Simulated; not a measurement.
# BAs: the dielectric function

BAs in the cubic space group F4̄3m; a = 4.777 Å. The run used PBE and spin–orbit coupling, for independent particles, on a mesh of 12 × 12 × 12 k-points, with Gaussian lines of 0.17 eV full width.

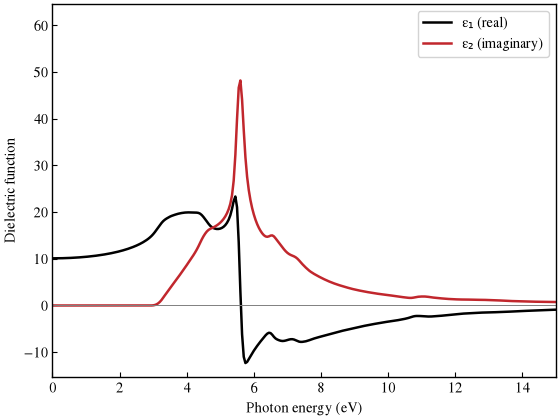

With the ions held still, the dielectric constant at zero frequency is 10.10; its root, 3.18, is the refractive index between the lattice vibrations and the gap. ε₂ is largest at 5.6 eV, where it reaches 48.2. ε₁ turns negative at 5.6 eV. The smallest vertical gap on the mesh is 3.08 eV.

Small bumps, above all near the onset, can be left over from the k-mesh. Excitons are missing, so measured absorption is stronger near its onset. Local fields are left out too. The smallest gap of all, 1.13 eV on the mesh, is indirect; the weak absorption that sets in there needs phonons and is missing here. PBE as a rule gives too small gaps, so direct absorption probably starts at a higher energy in the real crystal.

Unless a measurement is named, the values are calculated.

Measured cost: 30 s on 4 threads of Arm Neoverse V2, shared host (SCF and optical response, PBE, spin-orbit, BAs, 2 atoms, k-mesh 8×8×8, cutoff 420 eV, dense mesh 12×12×12).
